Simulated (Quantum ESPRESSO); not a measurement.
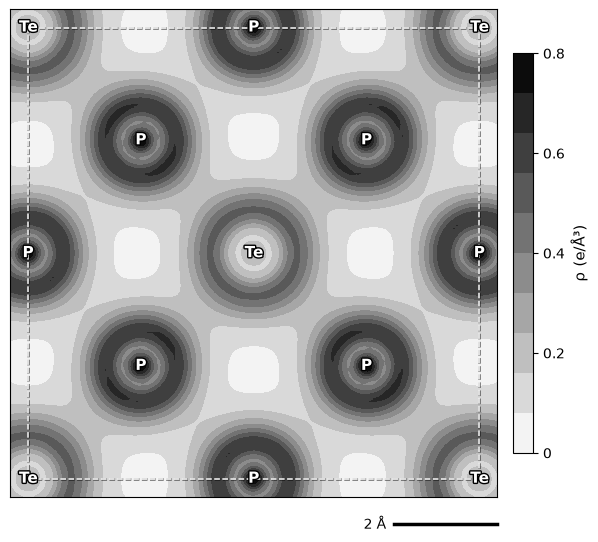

*TeP₇. Valence charge density (pseudo) on the (100) plane of the conventional cell.*

Space group Fm-3m; a generated structure, not necessarily the stable one; computed pressure about −13 GPa in this cell.

These are results of Kohn-Sham DFT of a periodic cell, PBE, SSSP 1.3 efficiency PBE in Quantum ESPRESSO 7.5, not measurements.

Core electrons are replaced by pseudopotentials, and the valence fields are smoothed inside the atomic spheres.

What do the fields say about this system?

Answer.
- The section cuts through Te and P sites.
- Te–P (3.10 Å): ρ at the midpoint is about 0.2 e/Å³.
- Between the atoms the lowest density in this plane is 0.06 e/Å³.

The PBE single point behind this (8 atoms in its input) took 62 s of wall time on one thread of AMD EPYC 9R45 (Zen 5). The host was shared, so the time is rough.
